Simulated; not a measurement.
# AlAs: vibrational heat capacity

AlAs (space group F4̄3m, No. 216), a = 5.629 Å. The phonons behind the curve were computed with LDA from displaced atoms in supercells that cover a 6 × 6 × 6 mesh of wavevectors (a plane-wave cutoff of 420 eV and 6 × 6 × 6 k-points for the unit cell), at the computed lattice constants.

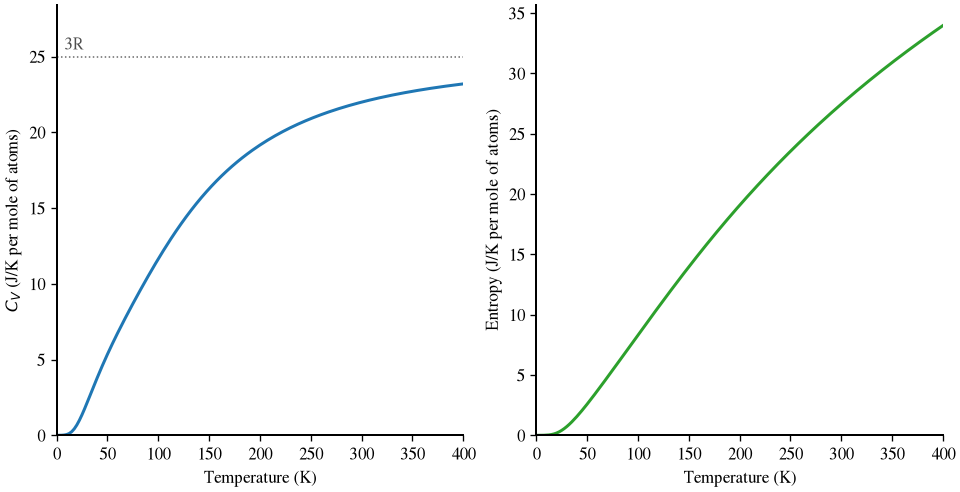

At 300 K the heat capacity is 22.0 J/K per mole of atoms, 88 % of the classical 3R = 24.9. Half of 3R is reached at 108 K and 90 % at 330 K. The highest phonon frequency is 395 cm⁻¹, which corresponds to 568 K: far below that temperature the stiffest modes are hardly excited. The vibrational entropy at 300 K is 27.4 J/K per mole of atoms. The calculation is harmonic and at constant volume, so a measured heat capacity at constant pressure lies somewhat higher at high temperature.

Cost of the run (finite-displacement phonons and thermal conductivity, LDA, AlAs, 2 atoms in the unit cell, k-mesh 6×6×6, cutoff 420 eV, q-mesh 6×6×6, third-order supercell 3×3×3, dense mesh 19×19×19): 32 min of wall time on 8 threads of Arm Neoverse V2, shared host.
